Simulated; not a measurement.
Al: single-point calculation

Al (6 atoms in the cell), computed with DFT, PBE, paw_fr, spin-orbit coupling.

The structure derives from an entry of the Crystallography Open Database. Figures and captions count atoms from 1; the log counts them from 0 in places.

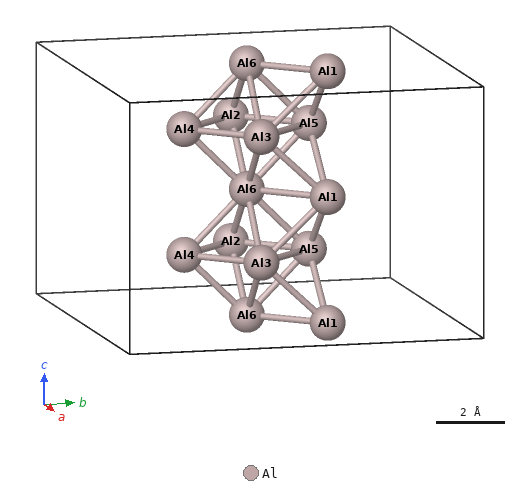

Fig. 1: The input geometry (ball-and-stick view of the 2 repeat of the cell, with the vacuum cut short, seen slightly off an axis; atoms are numbered from 1 in the order of the input). Near neighbours in the crystal (not all of them lie inside the picture): Al has 5 Al at 2.78 Å; Al has 4 Al at 2.67 to 2.76 Å; Al has 6 Al at 2.67 to 2.81 Å; Al has 9 Al at 2.71 to 2.78 Å.

## Input
```yaml
crystal:
  lattice:
    - [13.0, 0.0, 0.0]
    - [0.0, 13.3, 0.0]
    - [0.0, 0.0, 3.8023801361]
  atoms:
    - { symbol: Al, position: [0.6524702977, 0.6493709951, 0.0] }
    - { symbol: Al, position: [0.3527441361, 0.5025485289, 0.5] }
    - { symbol: Al, position: [0.6494611963, 0.4967455702, 0.5] }
    - { symbol: Al, position: [0.5028353721, 0.3558387832, 0.5] }
    - { symbol: Al, position: [0.4965111934, 0.6461476348, 0.5] }
    - { symbol: Al, position: [0.5014184519, 0.5012829555, 0.0] }
basis:
  ecutwfc: 420
kpoints:
  mp_grid: { grid: [1, 1, 6] }
hamiltonian:
  xc: pbe
  pseudopotentials: { kind: paw_fr }
scf:
  occupations: { method: gaussian, width: 0.05 }
output:
  forces: true
  eigenvalues: true
  stress: true
magnetization:
  noncollinear: true
  spin_orbit: true
```

Hardware: 4 threads of Intel Xeon (Sapphire Rapids), 192 GiB of memory available, shared host.

Command:
```bash
dft run input.yaml --threads 4 --pin off --max-ram 11264MiB --backend cpu --events-out ev --progress --plain --runs-dir out
```

## What the program printed
```
Engine: dft, x86_64-unknown-linux-gnu
Pseudopotentials: kind: paw_fr
Pseudopotential: Al, paw_fr, valence charge 3, recommended cutoff 420 eV (normal), Al.paw#standard-fr
Functional definition: PBE
  parameter kappa = 0.804
  parameter beta = 0.06672455060314922
  exchange = pbe_x(kappa = kappa, mu = beta*pi^2/3)
  correlation = pbe_c(beta = beta)
non-collinear run that drives no moment, with spin-orbit: no starting moment large enough to seed its density (crystal.atoms[].spin), no starting occupations that ask for one, no magnetisation constraint and no magnetic field, so the semilocal B_xc is pinned to zero
Crystal: 6 atoms, lattice volume = 657.432 Å³
Basis set: ecut = 420 eV, 12907 PW (Γ), exchange–correlation on 180×180×54 points (8 copies of the dense FFT grid, shifted against one another)
Bands: 30, of which v1, the nominal top of the filled ones, is band 18 counted from 1 (17 counted from 0)
Symmetry: 2 space group operations + 2 with time reversal
Magnetic group: BNS 6.19 (UNI 26), of the structure as read, at distance tolerance 8.7e-5 Å
k-points: 4 of 6
Projection manifold: j_resolved (fully-relativistic pseudo-atomic orbitals)
Non-local potential: Al, projectors of the file, l = 0: 2, l = 1: 4, l = 2: 2
PAW form: soft (Blöchl's): semilocal exchange-correlation on the pseudo side does not see the compensation charge
PAW one-centre angular grid: Al, 110 points (default); XC on 64 Gauss nodes
Initial density: superposition of atomic densities (neutral atoms: chi_scale 0, normalization atom)
Initial wavefunctions: pseudopotential atomic-orbital guess
Functional: x = pbe(κ = 0.804, μ = 0.2195149727645171), c = pbe(β = 0.06672455060314922)
SCF iter   1: F=—  HF=-3221.603040 eV  |F-HF|=—  |Δ(HF+E_count)|=         —  Δρ=1.58e-2  dr2=1.03e1  dr2_m=0.00e0 (ungated)  ethr=3.10e-3  |M|=0.00e0 ∫|m|=0.00e0 μB  |m|>n=0.0e0 m-floor=0.0e0 τ_xc=0.0e0  β_m=1.00  ⟨swp⟩=9.5  Hψ=890  notcnv=0
preconditioner: auto → LDOS  [insulator: Δε(μ)=0.105 eV  Ē_g=4.944 eV  σ=0.050 eV  W_gap=0.59  n_scr=32 (ndim 8)  ℏωp=5.9 eV  f_vac=0.567  D(μ)=10.28/eV (n_scr^D=38)  ε∞_Penn≈2.4  β→1.0]
spin=Noncollinear: LDOS preconditioning applied to the charge; magnetization (m_x, m_y, m_z) channels mix plain (no charge-response kernel on spin).
SCF iter   2: F=—  HF=-3219.531130 eV  |F-HF|=—  |Δ(HF+E_count)|=    2.07e0  Δρ=1.14e-2  dr2=1.88e0  dr2_m=0.00e0 (ungated)  ethr=3.10e-3  |M|=0.00e0 ∫|m|=0.00e0 μB  |m|>n=0.0e0 m-floor=0.0e0 τ_xc=0.0e0  β_m=0.86  ⟨swp⟩=3.5  Hψ=330  notcnv=0  defer=20
SCF iter   3: F=—  HF=-3219.441158 eV  |F-HF|=—  |Δ(HF+E_count)|=   9.00e-2  Δρ=4.29e-3  dr2=4.66e-1  dr2_m=0.00e0 (ungated)  ethr=3.10e-3  |M|=0.00e0 ∫|m|=0.00e0 μB  |m|>n=0.0e0 m-floor=0.0e0 τ_xc=0.0e0  β_m=0.84  ⟨swp⟩=3.0  Hψ=280  notcnv=0  defer=18
SCF iter   4: F=—  HF=-3219.406088 eV  |F-HF|=—  |Δ(HF+E_count)|=   3.51e-2  Δρ=2.07e-3  dr2=1.48e-1  dr2_m=0.00e0 (ungated)  ethr=2.59e-3  |M|=0.00e0 ∫|m|=0.00e0 μB  |m|>n=0.0e0 m-floor=0.0e0 τ_xc=0.0e0  β_m=0.83  ⟨swp⟩=2.5  Hψ=162  notcnv=0  defer=18
SCF iter   5: F=—  HF=-3219.395005 eV  |F-HF|=—  |Δ(HF+E_count)|=   1.11e-2  Δρ=9.39e-4  dr2=2.68e-2  dr2_m=0.00e0 (ungated)  ethr=8.21e-4  |M|=0.00e0 ∫|m|=0.00e0 μB  |m|>n=0.0e0 m-floor=0.0e0 τ_xc=0.0e0  β_m=0.88  ⟨swp⟩=2.5  Hψ=150  notcnv=0  defer=18
SCF iter   6: F=—  HF=-3219.393840 eV  |F-HF|=—  |Δ(HF+E_count)|=   1.17e-3  Δρ=5.32e-4  dr2=1.05e-2  dr2_m=0.00e0 (ungated)  ethr=1.49e-4  |M|=0.00e0 ∫|m|=0.00e0 μB  |m|>n=0.0e0 m-floor=0.0e0 τ_xc=0.0e0  β_m=0.80  ⟨swp⟩=2.8  Hψ=188  notcnv=0  defer=18
SCF iter   7: F=—  HF=-3219.393173 eV  |F-HF|=—  |Δ(HF+E_count)|=   6.67e-4  Δρ=2.33e-4  dr2=2.71e-3  dr2_m=0.00e0 (ungated)  ethr=5.83e-5  |M|=0.00e0 ∫|m|=0.00e0 μB  |m|>n=0.0e0 m-floor=0.0e0 τ_xc=0.0e0  β_m=0.83  ⟨swp⟩=1.0  Hψ=102  notcnv=0  defer=18
SCF iter   8: F=—  HF=-3219.392905 eV  |F-HF|=—  |Δ(HF+E_count)|=   2.68e-4  Δρ=9.98e-5  dr2=3.55e-4  dr2_m=0.00e0 (ungated)  ethr=1.50e-5  |M|=0.00e0 ∫|m|=0.00e0 μB  |m|>n=0.0e0 m-floor=0.0e0 τ_xc=0.0e0  β_m=0.86  ⟨swp⟩=2.0  Hψ=148  notcnv=0  defer=18
SCF iter   9: F=—  HF=-3219.392917 eV  |F-HF|=—  |Δ(HF+E_count)|=   1.20e-5  Δρ=3.91e-5  dr2=2.51e-5  dr2_m=0.00e0 (ungated)  ethr=1.97e-6  |M|=0.00e0 ∫|m|=0.00e0 μB  |m|>n=0.0e0 m-floor=0.0e0 τ_xc=0.0e0  β_m=0.87  ⟨swp⟩=2.2  Hψ=174  notcnv=0  defer=18
SCF iter  10: F=—  HF=-3219.392905 eV  |F-HF|=—  |Δ(HF+E_count)|=   1.11e-5  Δρ=1.72e-5  dr2=6.63e-6  dr2_m=0.00e0 (ungated)  ethr=1.40e-7  |M|=0.00e0 ∫|m|=0.00e0 μB  |m|>n=0.0e0 m-floor=0.0e0 τ_xc=0.0e0  β_m=0.94  ⟨swp⟩=2.8  Hψ=190  notcnv=0  defer=18
SCF iter  11: F=—  HF=-3219.392908 eV  |F-HF|=—  |Δ(HF+E_count)|=   2.20e-6  Δρ=6.69e-6  dr2=6.04e-7  dr2_m=0.00e0 (ungated)  ethr=3.68e-8  |M|=0.00e0 ∫|m|=0.00e0 μB  |m|>n=0.0e0 m-floor=0.0e0 τ_xc=0.0e0  β_m=0.97  ⟨swp⟩=2.2  Hψ=146  notcnv=0  defer=18
SCF iter  12: F=—  HF=-3219.392908 eV  |F-HF|=—  |Δ(HF+E_count)|=   2.72e-7  Δρ=2.45e-6  dr2=1.08e-7  dr2_m=0.00e0 (ungated)  ethr=3.35e-9  |M|=0.00e0 ∫|m|=0.00e0 μB  |m|>n=0.0e0 m-floor=0.0e0 τ_xc=0.0e0  β_m=0.98  ⟨swp⟩=3.0  Hψ=190  notcnv=0  defer=18
SCF iter  13: F=-3219.392908 eV  HF=-3219.392908 eV  |F-HF|=9.88e-9  |Δ(HF+E_count)|=   2.16e-8  Δρ=1.03e-6  dr2=2.54e-8  dr2_m=0.00e0 (ungated)  ethr=5.56e-10  |M|=0.00e0 ∫|m|=0.00e0 μB  |m|>n=0.0e0 m-floor=0.0e0 τ_xc=0.0e0  ⟨swp⟩=17.2  Hψ=794  notcnv=0
SCF 1 converged in 13 iterations: F = -3219.392908 eV  dr2 = 2.54e-8
  greatest PAW one-centre occupation: 0.515 electrons in one spin orbital (limit 2), on the Al atom at site 3 (counted from 0), in its partial waves of l = 0
```

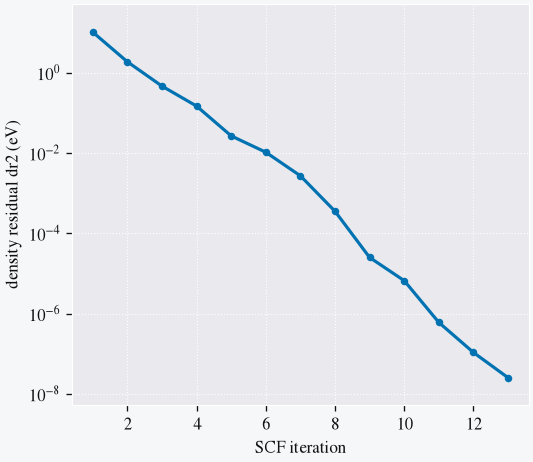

Fig. 2: Convergence of the self-consistent field: density residual dr2 against the SCF iteration. The residual falls at every step.

```
SCF converged after 13 iterations
Magnetization: |M| = 0.0000 μB,  M = (+0.0000, +0.0000, +0.0000) μB
Absolute magnetization: 0.0000 μB (∫|m|)
  site 0: m = (+0.0000, +0.0000, +0.0000) μB, |m| = 0.0000 μB  (R = 1.15 Å)
  site 1: m = (+0.0000, +0.0000, +0.0000) μB, |m| = 0.0000 μB  (R = 1.10 Å)
  site 2: m = (+0.0000, +0.0000, +0.0000) μB, |m| = 0.0000 μB  (R = 1.10 Å)
  site 3: m = (+0.0000, +0.0000, +0.0000) μB, |m| = 0.0000 μB  (R = 1.10 Å)
  site 4: m = (+0.0000, +0.0000, +0.0000) μB, |m| = 0.0000 μB  (R = 1.10 Å)
  site 5: m = (+0.0000, +0.0000, +0.0000) μB, |m| = 0.0000 μB  (R = 1.12 Å)
Free energy (F): -3219.392908 eV
Harris-Foulkes:  -3219.392908 eV  (|F-HF|=9.88e-9)
Internal energy: -3219.376676 eV  (E = F + TS)
E sigma→0 (E₀):  -3219.384792 eV
Entropy (-TS):   -0.016232 eV (-2.705 meV/atom)
Fermi energy:    -2.358284 eV
--- Per-component energies (eV) ---
  E_band       = -104.961853
  E_kinetic    = 120.176916
  E_local      = -1269.415776  (includes V_loc(G=0)·N_el)
  E_nonlocal   = 66.327307
  E_hartree    = 579.321328
  E_xc         = -227.341303
  E_vxc        = -158.604891  (∫ρ·V_xc dr)
  E_paw        = -2804.031383  (= ΣΔE_a)
  E_vpaw       = -22.087229  (= ΣTr[D̂ρ^β])
  E_aug_tail   = -0.000012  (compensation charges beyond the density's cutoff)
  E_ewald      = 315.586248
  E_smearing   = -0.016232  (= −TS)
  E_closure    = -0.000000  (closes the sum)
  Σ components = -3219.392908   (vs F -3219.392908, Δ=0.00e0)
--- Forces (eV/Å), atoms counted from 1 ---
  atom   1  Al     0.00007230     0.00051962     0.00000000
  atom   2  Al    -0.16362321     0.17123836     0.00000000
  atom   3  Al     0.06838705    -0.17835774     0.00000000
  atom   4  Al     0.17148227    -0.16484730     0.00000000
  atom   5  Al    -0.17886146     0.06888346     0.00000000
  atom   6  Al     0.10251603     0.10250920     0.00000000
  max |Σ_I F_I| component: 5.44e-5 eV/Å
--- Stress (GPa, compression-positive) ---
        0.115824      -0.168161       0.000000
       -0.168161       0.116408       0.000000
        0.000000       0.000000      -0.405052
  P = ⅓ Tr σ = -0.0576 GPa (-0.576 kbar)
--- Band table (eV) ---
  k-point 0: bands = ["-11.6758", "-11.6758", "-9.0681", "-9.0681", "-7.9986", "-7.9986", "-5.6574", "-5.6574", "-5.4033", "-5.4033", "-4.0618", "-4.0618", "-2.7896", "-2.7896", "-2.7456", "-2.7456", "-2.5583", "-2.5583", "-1.8427", "-1.8427", "-0.7098", "-0.7098", "-0.6267", "-0.6267", "-0.2473", "-0.2473", "0.2944", "0.2944", "0.8064", "0.8064"]
  k-point 1: bands = ["-11.4013", "-11.4013", "-8.8052", "-8.8049", "-7.7414", "-7.7414", "-5.4148", "-5.4141", "-5.1431", "-5.1421", "-4.8264", "-4.8260", "-3.7851", "-3.7846", "-2.5819", "-2.5816", "-2.3271", "-2.3266", "-2.2913", "-2.2902", "-1.5929", "-1.5904", "-1.3664", "-1.3662", "-0.0772", "-0.0762", "0.6129", "0.6141", "0.9690", "0.9691"]
  k-point 2: bands = ["-10.5928", "-10.5928", "-8.1028", "-8.1023", "-7.0589", "-7.0588", "-7.0074", "-7.0073", "-4.9426", "-4.9408", "-4.4115", "-4.4089", "-4.2678", "-4.2670", "-3.3926", "-3.3909", "-3.1943", "-3.1938", "-2.3114", "-2.3110", "-1.7088", "-1.7053", "-1.1352", "-1.1338", "-0.9089", "-0.9001", "-0.1720", "-0.1715", "0.5380", "0.5384"]
  k-point 3: bands = ["-9.5824", "-9.5824", "-8.7978", "-8.7978", "-6.8926", "-6.8926", "-6.2715", "-6.2715", "-6.1719", "-6.1719", "-4.7007", "-4.7007", "-3.6200", "-3.6200", "-3.4770", "-3.4770", "-3.0340", "-3.0340", "-2.7206", "-2.7206", "-2.3482", "-2.3482", "-0.9592", "-0.9592", "-0.7343", "-0.7343", "0.1569", "0.1569", "0.2040", "0.2040"]
```

## Results in brief

```json
{"quantity": "outcome", "value": "converged"}
{"quantity": "electrons treated", "value": "18"}
{"quantity": "free energy", "value": "−3219.3929 eV"}
{"quantity": "Fermi energy", "value": "−2.358 eV"}
{"quantity": "gap on the k-point mesh", "value": "none (metallic)"}
{"quantity": "net moment of the cell", "value": "0.00 μB"}
{"quantity": "integrated absolute moment", "value": "0.00 μB"}
{"quantity": "largest force (length of the vector)", "value": "0.238 eV/Å"}
{"quantity": "wall time", "value": "13 s (CPU time 45 s)"}
{"quantity": "peak memory", "value": "1.9 GiB"}
```

Settings chosen away from the usual ones: kpoints.mp_grid.grid set to [1, 1, 6] (from [1, 1, 13]); hamiltonian.pseudopotentials set to {"kind": "paw_fr"}; magnetization set to {"noncollinear": true, "spin_orbit": true}. These settings are looser than, or depart from, a standard set-up, so the numbers are not reference values for this system.
